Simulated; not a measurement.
# AlGeH2 (doublet): PBE, r2SCAN, PBE0, B3LYP, CAM-B3LYP over vertical spin and charge gaps and displaced geometries, cc-pVDZ, part 2 of 3

Gaussian basis; cc-pVDZ, all electrons in the functionals.

### Step 14. PBE0, charge 0, doublet

The input, in.yaml:

```yaml
crystal:
  periodic: [false, false, false]
  atoms:
    - {symbol: Ge, position_ang: [0.000000, 0.003318, 0.673029]}
    - {symbol: Al, position_ang: [0.000000, -0.073496, -1.676950]}
    - {symbol: H, position_ang: [0.000000, 1.354593, -0.403542]}
    - {symbol: H, position_ang: [0.000000, 0.373709, -3.209907]}
basis:
  gaussian: {orbitals: cc-pVDZ}
magnetization: {spin_polarized: true, initial_magnetization: 1}
hamiltonian: {xc: {name: PBE0}}
output: {forces: true, orbitals: {seedname: orbitals}}
```

Launch:

```
$ dft run in.yaml --threads 1 --pin off --events-out ev --progress --plain --max-ram 2393MiB
```

Log:

```text
Functional definition: PBE0
  name "PBE0"
  cite "Adamo & Barone, J. Chem. Phys. 110, 6158 (1999) doi:10.1063/1.478522"
  cite "Perdew, Burke & Ernzerhof, Phys. Rev. Lett. 77, 3865 (1996) doi:10.1103/PhysRevLett.77.3865"
  parent pbe
  parameter a = 0.25
  parameter kappa = 0.804
  parameter beta = 0.06672455060314922
  exchange = (1 - a)*pbe_x(kappa = kappa, mu = beta*pi^2/3) + a*exact_x
  correlation = pbe_c(beta = beta)
596 factors; integrals over basis functions are off by at most 1.1e-3 eV
mean field evaluation 1: about -63134.4421 eV, gradient 6.8e0 eV
mean field evaluation 2: about -63134.6822 eV, gradient 4.6e0 eV
mean field evaluation 4: about -63134.8920 eV, gradient 5.5e-1 eV
mean field evaluation 8: about -63134.9161 eV, gradient 3.2e-2 eV
mean field evaluation 16: about -63134.9161 eV, gradient 2.5e-4 eV
mean field -63134.91612871 eV, -2320.1653733471 hartree, gradient 6.1e-5 eV, S^2 0.753774; 0 other end points of the search recorded, 0 dependent functions left out
the calculation of the forces begins
reference -63134.91615438 eV, -2320.1653742902 hartree; 24, 23 occupied and 31, 32 virtual orbitals, 596 factors
Total energy: -63134.91615438 eV, -2320.1653742902 hartree
Atom 0 at     0.000000     0.003318     0.673029 Å, force    -0.000000    -0.037931     0.164318 eV/Å
Atom 1 at     0.000000    -0.073496    -1.676950 Å, force     0.000000    -0.102978    -0.064333 eV/Å
Atom 2 at     0.000000     1.354593    -0.403542 Å, force    -0.000000     0.104340     0.020142 eV/Å
Atom 3 at     0.000000     0.373709    -3.209907 Å, force    -0.000000     0.036569    -0.120128 eV/Å
Dipole moment:     0.000000    -0.076477    -0.254970 e Å
```

Run time: 3.6 s. Hardware: 1 thread of Arm Neoverse V1, shared host.

From the report: ⟨S²⟩ of the determinant 0.754 (pure doublet: 0.75).

### Step 15. PBE0, charge 0, quartet

in.yaml: that of step 14 with these lines changed.

```diff
@@ -9,3 +9,3 @@
   gaussian: {orbitals: cc-pVDZ}
-magnetization: {spin_polarized: true, initial_magnetization: 1}
+magnetization: {spin_polarized: true, initial_magnetization: 3}
 hamiltonian: {xc: {name: PBE0}}
```

Launched as before.

Log:

```text
Functional definition: PBE0
  name "PBE0"
  cite "Adamo & Barone, J. Chem. Phys. 110, 6158 (1999) doi:10.1063/1.478522"
  cite "Perdew, Burke & Ernzerhof, Phys. Rev. Lett. 77, 3865 (1996) doi:10.1103/PhysRevLett.77.3865"
  parent pbe
  parameter a = 0.25
  parameter kappa = 0.804
  parameter beta = 0.06672455060314922
  exchange = (1 - a)*pbe_x(kappa = kappa, mu = beta*pi^2/3) + a*exact_x
  correlation = pbe_c(beta = beta)
596 factors; integrals over basis functions are off by at most 1.1e-3 eV
mean field evaluation 1: about -63131.8157 eV, gradient 5.9e0 eV
mean field evaluation 2: about -63132.0871 eV, gradient 3.0e0 eV
mean field evaluation 4: about -63132.1966 eV, gradient 3.8e-1 eV
mean field evaluation 8: about -63132.2258 eV, gradient 6.8e-2 eV
mean field evaluation 16: about -63132.2260 eV, gradient 3.6e-4 eV
mean field evaluation 32: about -63131.3911 eV, gradient 4.2e0 eV
mean field -63132.22598668 eV, -2320.0665124507 hartree, gradient 2.5e-5 eV, S^2 3.755148; 3 other end points of the search recorded, 0 dependent functions left out
the calculation of the forces begins
reference -63132.22601422 eV, -2320.0665134629 hartree; 25, 22 occupied and 30, 33 virtual orbitals, 596 factors
Total energy: -63132.22601422 eV, -2320.0665134629 hartree
Atom 0 at     0.000000     0.003318     0.673029 Å, force     0.000000     0.481489     2.421857 eV/Å
Atom 1 at     0.000000    -0.073496    -1.676950 Å, force    -0.000000    -1.036432    -1.823201 eV/Å
Atom 2 at     0.000000     1.354593    -0.403542 Å, force    -0.000000    -0.325550    -0.561879 eV/Å
Atom 3 at     0.000000     0.373709    -3.209907 Å, force     0.000000     0.880492    -0.036778 eV/Å
Dipole moment:     0.000000     0.171462     0.125738 e Å
```

Run time: 4.8 s. Hardware: 1 thread of Arm Neoverse V1, shared host.

From the report: ⟨S²⟩ of the determinant 3.755 (pure quartet: 3.75).

From charge 0, doublet: +2.690 eV.

Orbitals, density, ELF and potential are computed afterwards from the orbital file.

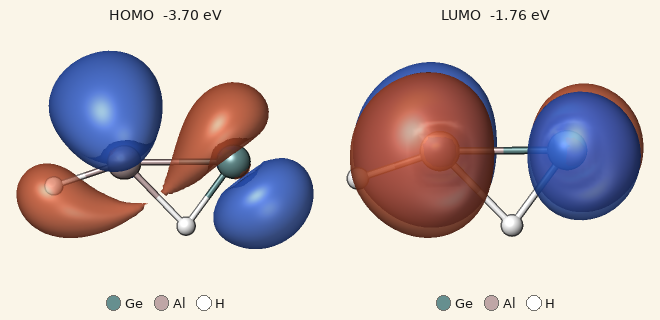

Frontier orbitals at PBE0/cc-pVDZ (alpha spin); each surface holds 70 % of the orbital's density, blue and red mark the sign.

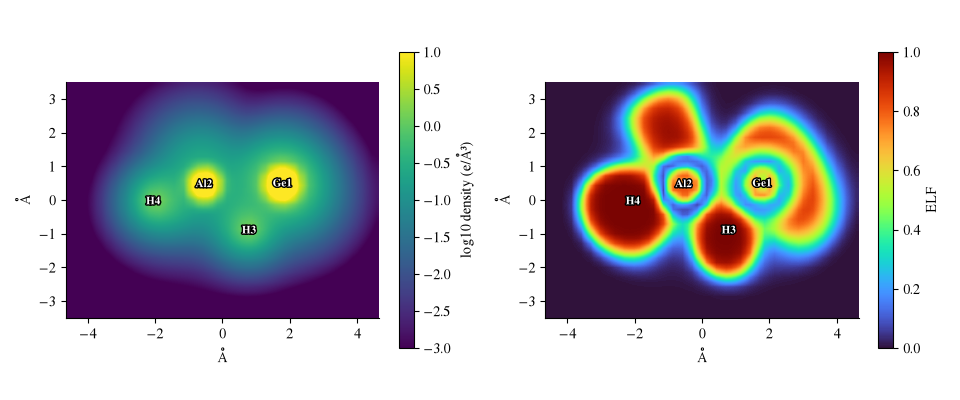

Density (left) and ELF (right) in a plane through or near 4 of the atoms.

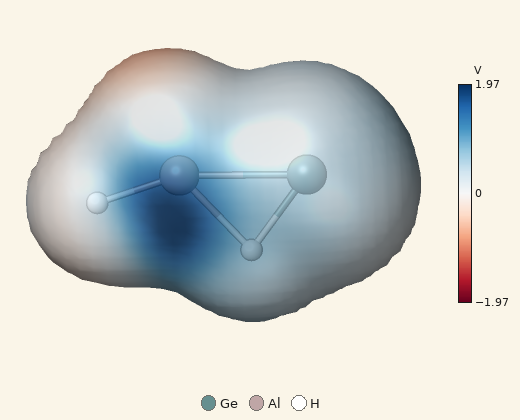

The potential that a unit positive charge feels on the 0.002 e/bohr³ surface, from -0.61 to 1.97 V.

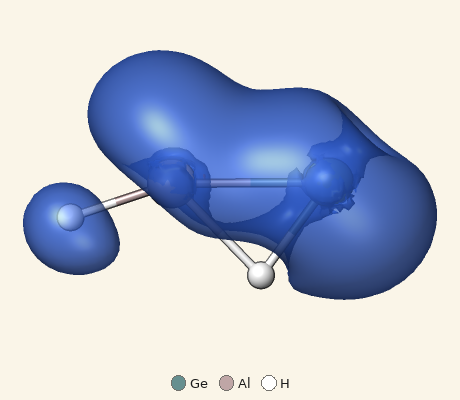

Spin density at ±0.03 e/Å³ (alpha excess blue, beta excess red).

### Step 16. PBE0, charge 1, singlet

in.yaml: that of step 15 with these lines changed.

```diff
@@ -9,3 +9,4 @@
   gaussian: {orbitals: cc-pVDZ}
-magnetization: {spin_polarized: true, initial_magnetization: 3}
+total_charge: 1
+magnetization: {spin_polarized: true, initial_magnetization: 0}
 hamiltonian: {xc: {name: PBE0}}
```

The command is unchanged.

Log, shortened:

```text
Functional definition: PBE0
  name "PBE0"
  cite "Adamo & Barone, J. Chem. Phys. 110, 6158 (1999) doi:10.1063/1.478522"
  cite "Perdew, Burke & Ernzerhof, Phys. Rev. Lett. 77, 3865 (1996) doi:10.1103/PhysRevLett.77.3865"
  parent pbe
[...]
596 factors; integrals over basis functions are off by at most 1.1e-3 eV
[...]
Total energy: -63127.22628152 eV, -2319.8827766751 hartree
Atom 0 at     0.000000     0.003318     0.673029 Å, force    -0.000000     0.086357     1.716762 eV/Å
Atom 1 at     0.000000    -0.073496    -1.676950 Å, force     0.000000    -0.177995    -2.199306 eV/Å
Atom 2 at     0.000000     1.354593    -0.403542 Å, force    -0.000000     0.203898     0.292600 eV/Å
Atom 3 at     0.000000     0.373709    -3.209907 Å, force    -0.000000    -0.112261     0.189944 eV/Å
Dipole moment:     0.000000    -0.114560    -0.576931 e Å
```

Wall time 5.5 s (1 thread of Arm Neoverse V1, shared host).

From the report: ⟨S²⟩ of the determinant 0.000 (pure singlet: 0.00).

From charge 0, doublet: +7.690 eV.

### Step 17. PBE0, charge 1, triplet

in.yaml: that of step 16 with these lines changed.

```diff
@@ -10,3 +10,3 @@
 total_charge: 1
-magnetization: {spin_polarized: true, initial_magnetization: 0}
+magnetization: {spin_polarized: true, initial_magnetization: 2}
 hamiltonian: {xc: {name: PBE0}}
```

Same command.

Log:

```text
Functional definition: PBE0
  name "PBE0"
  cite "Adamo & Barone, J. Chem. Phys. 110, 6158 (1999) doi:10.1063/1.478522"
  cite "Perdew, Burke & Ernzerhof, Phys. Rev. Lett. 77, 3865 (1996) doi:10.1103/PhysRevLett.77.3865"
  parent pbe
  parameter a = 0.25
  parameter kappa = 0.804
  parameter beta = 0.06672455060314922
  exchange = (1 - a)*pbe_x(kappa = kappa, mu = beta*pi^2/3) + a*exact_x
  correlation = pbe_c(beta = beta)
596 factors; integrals over basis functions are off by at most 1.1e-3 eV
mean field evaluation 1: about -63125.6383 eV, gradient 9.5e0 eV
mean field evaluation 2: about -63126.2322 eV, gradient 5.7e0 eV
mean field evaluation 4: about -63126.5313 eV, gradient 7.6e-1 eV
mean field evaluation 8: about -63126.5647 eV, gradient 5.1e-2 eV
mean field evaluation 16: about -63126.5648 eV, gradient 2.7e-4 eV
mean field -63126.56480523 eV, -2319.8584678699 hartree, gradient 2.2e-5 eV, S^2 2.007152; 0 other end points of the search recorded, 0 dependent functions left out
the calculation of the forces begins
reference -63126.56483358 eV, -2319.8584689116 hartree; 24, 22 occupied and 31, 33 virtual orbitals, 596 factors
Total energy: -63126.56483358 eV, -2319.8584689116 hartree
Atom 0 at     0.000000     0.003318     0.673029 Å, force    -0.000000    -0.337535     1.102305 eV/Å
Atom 1 at     0.000000    -0.073496    -1.676950 Å, force     0.000000     1.012028    -0.699736 eV/Å
Atom 2 at     0.000000     1.354593    -0.403542 Å, force    -0.000000    -0.323745    -0.583573 eV/Å
Atom 3 at     0.000000     0.373709    -3.209907 Å, force    -0.000000    -0.350748     0.181005 eV/Å
Dipole moment:     0.000000    -0.089327    -0.711001 e Å
```

It took 3.5 s on 1 thread of Arm Neoverse V1, shared host.

From the report: ⟨S²⟩ of the determinant 2.007 (pure triplet: 2.00).

From charge 0, doublet: +8.351 eV.

### Step 18. PBE0, displaced geometry v1

The input, in.yaml:

```yaml
crystal:
  periodic: [false, false, false]
  atoms:
    - {symbol: Ge, position_ang: [0.000306, 0.007370, 0.676761]}
    - {symbol: Al, position_ang: [-0.000528, -0.085587, -1.684371]}
    - {symbol: H, position_ang: [0.047436, 1.401812, -0.453577]}
    - {symbol: H, position_ang: [-0.055340, 0.358114, -3.230139]}
basis:
  gaussian: {orbitals: cc-pVDZ}
magnetization: {spin_polarized: true, initial_magnetization: 1}
hamiltonian: {xc: {name: PBE0}}
output: {orbitals: {seedname: orbitals}}
```

Same command.

Log, shortened:

```text
Functional definition: PBE0
  name "PBE0"
  cite "Adamo & Barone, J. Chem. Phys. 110, 6158 (1999) doi:10.1063/1.478522"
  cite "Perdew, Burke & Ernzerhof, Phys. Rev. Lett. 77, 3865 (1996) doi:10.1103/PhysRevLett.77.3865"
  parent pbe
[...]
596 factors; integrals over basis functions are off by at most 1.4e-3 eV
[...]
mean field -63134.90573643 eV, -2320.1649914378 hartree, gradient 4.3e-5 eV, S^2 0.753807; 0 other end points of the search recorded, 0 dependent functions left out
reference -63134.90576205 eV, -2320.1649923791 hartree; 24, 23 occupied and 31, 32 virtual orbitals, 596 factors
Total energy: -63134.90576205 eV, -2320.1649923791 hartree
```

Wall time 3.1 s (1 thread of Arm Neoverse V1, shared host).

From the report: ⟨S²⟩ of the determinant 0.754 (pure doublet: 0.75).

From charge 0, doublet: +0.010 eV.

### Step 19. PBE0, displaced geometry v2

The input, in.yaml:

```yaml
crystal:
  periodic: [false, false, false]
  atoms:
    - {symbol: Ge, position_ang: [0.044695, 0.002120, 0.669703]}
    - {symbol: Al, position_ang: [-0.120179, -0.066320, -1.668682]}
    - {symbol: H, position_ang: [-0.043559, 1.329345, -0.403455]}
    - {symbol: H, position_ang: [0.039550, 0.293191, -3.191605]}
basis:
  gaussian: {orbitals: cc-pVDZ}
magnetization: {spin_polarized: true, initial_magnetization: 1}
hamiltonian: {xc: {name: PBE0}}
output: {forces: true, orbitals: {seedname: orbitals}}
```

The command is unchanged.

Log:

```text
Functional definition: PBE0
  name "PBE0"
  cite "Adamo & Barone, J. Chem. Phys. 110, 6158 (1999) doi:10.1063/1.478522"
  cite "Perdew, Burke & Ernzerhof, Phys. Rev. Lett. 77, 3865 (1996) doi:10.1103/PhysRevLett.77.3865"
  parent pbe
  parameter a = 0.25
  parameter kappa = 0.804
  parameter beta = 0.06672455060314922
  exchange = (1 - a)*pbe_x(kappa = kappa, mu = beta*pi^2/3) + a*exact_x
  correlation = pbe_c(beta = beta)
596 factors; integrals over basis functions are off by at most 1.2e-3 eV
mean field evaluation 1: about -63134.4096 eV, gradient 6.8e0 eV
mean field evaluation 2: about -63134.6576 eV, gradient 4.6e0 eV
mean field evaluation 4: about -63134.8647 eV, gradient 5.5e-1 eV
mean field evaluation 8: about -63134.8891 eV, gradient 3.6e-2 eV
mean field evaluation 16: about -63134.8892 eV, gradient 5.4e-4 eV
mean field -63134.88918026 eV, -2320.1643830096 hartree, gradient 8.6e-5 eV, S^2 0.753926; 0 other end points of the search recorded, 0 dependent functions left out
the calculation of the forces begins
reference -63134.88920598 eV, -2320.1643839548 hartree; 24, 23 occupied and 31, 32 virtual orbitals, 596 factors
Total energy: -63134.88920598 eV, -2320.1643839548 hartree
Atom 0 at     0.044695     0.002120     0.669703 Å, force    -0.043200    -0.158836     0.280501 eV/Å
Atom 1 at    -0.120179    -0.066320    -1.668682 Å, force     0.042534    -0.353963     0.170372 eV/Å
Atom 2 at    -0.043559     1.329345    -0.403455 Å, force     0.028419     0.348726    -0.035881 eV/Å
Atom 3 at     0.039550     0.293191    -3.191605 Å, force    -0.027753     0.164073    -0.414992 eV/Å
Dipole moment:    -0.041933    -0.050207    -0.265969 e Å
```

It took 3.8 s on 1 thread of Arm Neoverse V1, shared host.

From the report: ⟨S²⟩ of the determinant 0.754 (pure doublet: 0.75).

From charge 0, doublet: +0.027 eV.

### Step 20. B3LYP, charge 0, doublet

The input, in.yaml:

```yaml
crystal:
  periodic: [false, false, false]
  atoms:
    - {symbol: Ge, position_ang: [0.000000, 0.003318, 0.673029]}
    - {symbol: Al, position_ang: [0.000000, -0.073496, -1.676950]}
    - {symbol: H, position_ang: [0.000000, 1.354593, -0.403542]}
    - {symbol: H, position_ang: [0.000000, 0.373709, -3.209907]}
basis:
  gaussian: {orbitals: cc-pVDZ}
magnetization: {spin_polarized: true, initial_magnetization: 1}
hamiltonian: {xc: {name: B3LYP}}
```

The command is unchanged.

Log, shortened:

```text
Functional definition: B3LYP
  name "B3LYP"
  cite "Stephens, Devlin, Chabalowski & Frisch, J. Phys. Chem. 98, 11623 (1994) doi:10.1021/j100096a001"
  cite "Becke, Phys. Rev. A 38, 3098 (1988) doi:10.1103/PhysRevA.38.3098"
  cite "Lee, Yang & Parr, Phys. Rev. B 37, 785 (1988) doi:10.1103/PhysRevB.37.785"
  cite "Vosko, Wilk & Nusair, Can. J. Phys. 58, 1200 (1980) doi:10.1139/p80-159"
[...]
596 factors; integrals over basis functions are off by at most 1.1e-3 eV
[...]
mean field -63147.09610413 eV, -2320.6129791877 hartree, gradient 3.6e-5 eV, S^2 0.752300; 0 other end points of the search recorded, 0 dependent functions left out
reference -63147.09631450 eV, -2320.6129869188 hartree; 24, 23 occupied and 31, 32 virtual orbitals, 596 factors
Total energy: -63147.09631450 eV, -2320.6129869188 hartree
```

Run time: 3 s. Hardware: 1 thread of Arm Neoverse V1, shared host.

From the report: ⟨S²⟩ of the determinant 0.752 (pure doublet: 0.75).

### Step 21. B3LYP, charge 0, quartet

in.yaml: that of step 20 with these lines changed.

```diff
@@ -9,3 +9,3 @@
   gaussian: {orbitals: cc-pVDZ}
-magnetization: {spin_polarized: true, initial_magnetization: 1}
+magnetization: {spin_polarized: true, initial_magnetization: 3}
 hamiltonian: {xc: {name: B3LYP}}
```

Launched as before.

Log, shortened:

```text
Functional definition: B3LYP
  name "B3LYP"
  cite "Stephens, Devlin, Chabalowski & Frisch, J. Phys. Chem. 98, 11623 (1994) doi:10.1021/j100096a001"
  cite "Becke, Phys. Rev. A 38, 3098 (1988) doi:10.1103/PhysRevA.38.3098"
  cite "Lee, Yang & Parr, Phys. Rev. B 37, 785 (1988) doi:10.1103/PhysRevB.37.785"
  cite "Vosko, Wilk & Nusair, Can. J. Phys. 58, 1200 (1980) doi:10.1139/p80-159"
[...]
596 factors; integrals over basis functions are off by at most 1.1e-3 eV
[...]
mean field -63144.24373962 eV, -2320.5081567252 hartree, gradient 1.8e-5 eV, S^2 3.754082; 6 other end points of the search recorded, 0 dependent functions left out
reference -63144.24394947 eV, -2320.5081644371 hartree; 25, 22 occupied and 30, 33 virtual orbitals, 596 factors
Total energy: -63144.24394947 eV, -2320.5081644371 hartree
```

Run time: 6.5 s. Hardware: 1 thread of Arm Neoverse V1, shared host.

From the report: ⟨S²⟩ of the determinant 3.754 (pure quartet: 3.75).

From charge 0, doublet: +2.852 eV.

### Step 22. B3LYP, charge 1, singlet

in.yaml: that of step 21 with these lines changed.

```diff
@@ -9,3 +9,4 @@
   gaussian: {orbitals: cc-pVDZ}
-magnetization: {spin_polarized: true, initial_magnetization: 3}
+total_charge: 1
+magnetization: {spin_polarized: true, initial_magnetization: 0}
 hamiltonian: {xc: {name: B3LYP}}
```

Launched as before.

Log, shortened:

```text
Functional definition: B3LYP
  name "B3LYP"
  cite "Stephens, Devlin, Chabalowski & Frisch, J. Phys. Chem. 98, 11623 (1994) doi:10.1021/j100096a001"
  cite "Becke, Phys. Rev. A 38, 3098 (1988) doi:10.1103/PhysRevA.38.3098"
  cite "Lee, Yang & Parr, Phys. Rev. B 37, 785 (1988) doi:10.1103/PhysRevB.37.785"
  cite "Vosko, Wilk & Nusair, Can. J. Phys. 58, 1200 (1980) doi:10.1139/p80-159"
[...]
596 factors; integrals over basis functions are off by at most 1.1e-3 eV
[...]
mean field -63139.48430164 eV, -2320.3332506057 hartree, gradient 6.9e-6 eV, S^2 0.000000; 1 other end points of the search recorded, 0 dependent functions left out
reference -63139.48451591 eV, -2320.3332584798 hartree; 23, 23 occupied and 32, 32 virtual orbitals, 596 factors
Total energy: -63139.48451591 eV, -2320.3332584798 hartree
```

Run time: 3.4 s. Hardware: 1 thread of Arm Neoverse V1, shared host.

From the report: ⟨S²⟩ of the determinant 0.000 (pure singlet: 0.00).

From charge 0, doublet: +7.612 eV.

### Step 23. B3LYP, charge 1, triplet

in.yaml: that of step 22 with these lines changed.

```diff
@@ -10,3 +10,3 @@
 total_charge: 1
-magnetization: {spin_polarized: true, initial_magnetization: 0}
+magnetization: {spin_polarized: true, initial_magnetization: 2}
 hamiltonian: {xc: {name: B3LYP}}
```

Launched as before.

Log, shortened:

```text
Functional definition: B3LYP
  name "B3LYP"
  cite "Stephens, Devlin, Chabalowski & Frisch, J. Phys. Chem. 98, 11623 (1994) doi:10.1021/j100096a001"
  cite "Becke, Phys. Rev. A 38, 3098 (1988) doi:10.1103/PhysRevA.38.3098"
  cite "Lee, Yang & Parr, Phys. Rev. B 37, 785 (1988) doi:10.1103/PhysRevB.37.785"
  cite "Vosko, Wilk & Nusair, Can. J. Phys. 58, 1200 (1980) doi:10.1139/p80-159"
[...]
596 factors; integrals over basis functions are off by at most 1.1e-3 eV
[...]
mean field -63138.66493828 eV, -2320.3031395576 hartree, gradient 4.3e-5 eV, S^2 2.005161; 0 other end points of the search recorded, 0 dependent functions left out
reference -63138.66515392 eV, -2320.3031474822 hartree; 24, 22 occupied and 31, 33 virtual orbitals, 596 factors
Total energy: -63138.66515392 eV, -2320.3031474822 hartree
```

It took 2.8 s on 1 thread of Arm Neoverse V1, shared host.

From the report: ⟨S²⟩ of the determinant 2.005 (pure triplet: 2.00).

From charge 0, doublet: +8.431 eV.

### Step 24. B3LYP, displaced geometry v1

The input, in.yaml:

```yaml
crystal:
  periodic: [false, false, false]
  atoms:
    - {symbol: Ge, position_ang: [0.000306, 0.007370, 0.676761]}
    - {symbol: Al, position_ang: [-0.000528, -0.085587, -1.684371]}
    - {symbol: H, position_ang: [0.047436, 1.401812, -0.453577]}
    - {symbol: H, position_ang: [-0.055340, 0.358114, -3.230139]}
basis:
  gaussian: {orbitals: cc-pVDZ}
magnetization: {spin_polarized: true, initial_magnetization: 1}
hamiltonian: {xc: {name: B3LYP}}
```

The command is unchanged.

Log, shortened:

```text
Functional definition: B3LYP
  name "B3LYP"
  cite "Stephens, Devlin, Chabalowski & Frisch, J. Phys. Chem. 98, 11623 (1994) doi:10.1021/j100096a001"
  cite "Becke, Phys. Rev. A 38, 3098 (1988) doi:10.1103/PhysRevA.38.3098"
  cite "Lee, Yang & Parr, Phys. Rev. B 37, 785 (1988) doi:10.1103/PhysRevB.37.785"
  cite "Vosko, Wilk & Nusair, Can. J. Phys. 58, 1200 (1980) doi:10.1139/p80-159"
[...]
596 factors; integrals over basis functions are off by at most 1.4e-3 eV
[...]
mean field -63147.09103862 eV, -2320.6127930335 hartree, gradient 6.8e-5 eV, S^2 0.752318; 0 other end points of the search recorded, 0 dependent functions left out
reference -63147.09124903 eV, -2320.6128007662 hartree; 24, 23 occupied and 31, 32 virtual orbitals, 596 factors
Total energy: -63147.09124903 eV, -2320.6128007662 hartree
```

It took 2.9 s on 1 thread of Arm Neoverse V1, shared host.

From the report: ⟨S²⟩ of the determinant 0.752 (pure doublet: 0.75).

From charge 0, doublet: +0.005 eV.

### Step 25. B3LYP, displaced geometry v2

The input, in.yaml:

```yaml
crystal:
  periodic: [false, false, false]
  atoms:
    - {symbol: Ge, position_ang: [0.044695, 0.002120, 0.669703]}
    - {symbol: Al, position_ang: [-0.120179, -0.066320, -1.668682]}
    - {symbol: H, position_ang: [-0.043559, 1.329345, -0.403455]}
    - {symbol: H, position_ang: [0.039550, 0.293191, -3.191605]}
basis:
  gaussian: {orbitals: cc-pVDZ}
magnetization: {spin_polarized: true, initial_magnetization: 1}
hamiltonian: {xc: {name: B3LYP}}
```

Launched as before.

Log, shortened:

```text
Functional definition: B3LYP
  name "B3LYP"
  cite "Stephens, Devlin, Chabalowski & Frisch, J. Phys. Chem. 98, 11623 (1994) doi:10.1021/j100096a001"
  cite "Becke, Phys. Rev. A 38, 3098 (1988) doi:10.1103/PhysRevA.38.3098"
  cite "Lee, Yang & Parr, Phys. Rev. B 37, 785 (1988) doi:10.1103/PhysRevB.37.785"
  cite "Vosko, Wilk & Nusair, Can. J. Phys. 58, 1200 (1980) doi:10.1139/p80-159"
[...]
596 factors; integrals over basis functions are off by at most 1.2e-3 eV
[...]
mean field -63147.06841989 eV, -2320.6119618106 hartree, gradient 6.9e-5 eV, S^2 0.752381; 0 other end points of the search recorded, 0 dependent functions left out
reference -63147.06862941 eV, -2320.6119695103 hartree; 24, 23 occupied and 31, 32 virtual orbitals, 596 factors
Total energy: -63147.06862941 eV, -2320.6119695103 hartree
```

It took 3 s on 1 thread of Arm Neoverse V1, shared host.

From the report: ⟨S²⟩ of the determinant 0.752 (pure doublet: 0.75).

From charge 0, doublet: +0.028 eV.

### Step 26. CAM-B3LYP, charge 0, doublet

The input, in.yaml:

```yaml
crystal:
  periodic: [false, false, false]
  atoms:
    - {symbol: Ge, position_ang: [0.000000, 0.003318, 0.673029]}
    - {symbol: Al, position_ang: [0.000000, -0.073496, -1.676950]}
    - {symbol: H, position_ang: [0.000000, 1.354593, -0.403542]}
    - {symbol: H, position_ang: [0.000000, 0.373709, -3.209907]}
basis:
  gaussian: {orbitals: cc-pVDZ}
magnetization: {spin_polarized: true, initial_magnetization: 1}
hamiltonian: {xc: {name: CAM-B3LYP}}
```

Launched as before.

Log, shortened:

```text
Functional definition: CAM-B3LYP
  name "CAM-B3LYP"
  cite "Yanai, Tew & Handy, Chem. Phys. Lett. 393, 51 (2004) doi:10.1016/j.cplett.2004.06.011"
  cite "Iikura, Tsuneda, Yanai & Hirao, J. Chem. Phys. 115, 3540 (2001) doi:10.1063/1.1383587"
  cite "Becke, Phys. Rev. A 38, 3098 (1988) doi:10.1103/PhysRevA.38.3098"
  cite "Lee, Yang & Parr, Phys. Rev. B 37, 785 (1988) doi:10.1103/PhysRevB.37.785"
[...]
596 factors; integrals over basis functions are off by at most 1.1e-3 eV
197 factors; integrals over basis functions are off by at most 1.3e-5 eV
[...]
mean field -63148.28149590 eV, -2320.6565415317 hartree, gradient 3.3e-5 eV, S^2 0.752678; 0 other end points of the search recorded, 0 dependent functions left out
reference -63148.28159811 eV, -2320.6565452879 hartree; 24, 23 occupied and 31, 32 virtual orbitals, 596 factors
Total energy: -63148.28159811 eV, -2320.6565452879 hartree
```

Wall time 3.5 s (1 thread of Arm Neoverse V1, shared host).

From the report: ⟨S²⟩ of the determinant 0.753 (pure doublet: 0.75).

(Continued in part 3 of 3.)
